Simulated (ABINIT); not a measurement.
Two runs on CaO (P6_3/mmc).

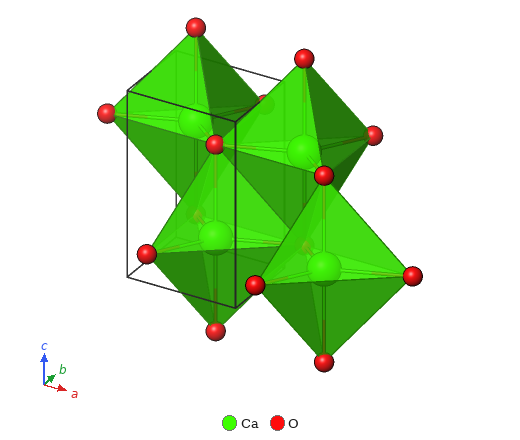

The structure (calcium green, oxygen red). 2×1×1 cells are drawn. Some periodic images of atoms are drawn too.

It takes space group P6_3/mmc (No. 194, hexagonal). Conventional cell: a = 3.992 Å, b = 3.992 Å, c = 4.785 Å, α = 90.00°, β = 90.00°, γ = 120.00°. Nearest to Ca lie 5 O at 2.30 to 2.39 Å. Nearest to O lie 5 Ca at 2.30 to 2.39 Å. Farther neighbours and most contacts between anions are not listed.

```
Ca O
1.0
     3.99198    0.00000    0.00000
    -1.99599    3.45715    0.00000
     0.00000    0.00000    4.78484
Ca O
2 2
Direct
  0.33333 0.66667 0.75000
  0.66667 0.33333 0.25000
  0.33333 0.66667 0.25000
  0.66667 0.33333 0.75000
```

The cell and positions are those that the Materials Project relaxed with its own functionals (PBE, PBE+U or r2SCAN), kept fixed. This is not the form that CaO usually takes at ambient conditions.

The first (ABINIT, G0W0 on LDA, norm-conserving files, 3×3×2 mesh, 59 bands, screening to 106.1 eV, Godby-Needs plasmon pole) moved the gap on the mesh from 3.02 eV to 4.54 eV.

Question: What gap does the second give (ABINIT, evGW on LDA, norm-conserving files, 3×3×2 mesh, 59 bands, screening to 106.1 eV, Godby-Needs plasmon pole, carried to self-consistency)?

5.57 eV, that is +1.03 eV from the first. Updating W too weakens the screening and widens the gap further.

The 3×3×2 mesh is coarse for this cell, which bears on the long-range parts of exchange and screening.

In the updated screening the q = 0 part is built from Kohn-Sham bands under a rigid shift, the other q from the quasiparticle levels.

Wall times in the study that this comes from, which may hold more runs than are used here (ABINIT, LDA, CaO, 4 atoms, cutoff 36 Ha), all on 8 MPI ranks of Arm Neoverse V1, shared host:

| run | k-mesh | bands | screening cutoff | frequencies | runs | wall time |
| --- | --- | --- | --- | --- | --- | --- |
| SCF | 6×6×4 | – | – | – | 1 | 17 s |
| states at fixed density | 3×3×2 | 63 | – | – | 1 | 9.1 s |
| screening | 3×3×2 | 59 | 3.9 Ha | plasmon pole | 1 | 5.7 s |
| G0W0 self-energy | 3×3×2 | 59 | 3.9 Ha | plasmon pole | 1 | 2.7 s |
| screening, one cycle | 3×3×2 | 59 | 3.9 Ha | plasmon pole | 8 | 4 to 4.1 s each |
| evGW self-energy, one cycle | 3×3×2 | 59 | 3.9 Ha | plasmon pole | 4 | 16 s each |

Each time is that of one step. Some steps read the files of earlier runs, which need not all be listed here.

[Paths, hosts, dates, memory and timing lines, banners, echoed tables and standing remarks are left out of the program output.]

[Logs are printed without paths, hosts, clocks, repeated set-up lines and the standing remarks that a program may print on its own settings, such as how far it seeks lower states.]

[Runs of the session that timed out or met a known fault of the program may be left out.]

[Hosts, paths, dates, database ids (printed as entryN), source tags and the programs' standing remarks are cut or masked in the printed files.]

[G0W0 gaps are taken among the corrected bands and points alone; a level outside them can change the order at an edge.]

[Where the unnamed code stands beside ABINIT at settings called matched, ABINIT's density can come from a denser mesh and the files from another edition; pairs whose starting gaps differed by over 0.03 eV were left out, so agreement reads better than it is.]
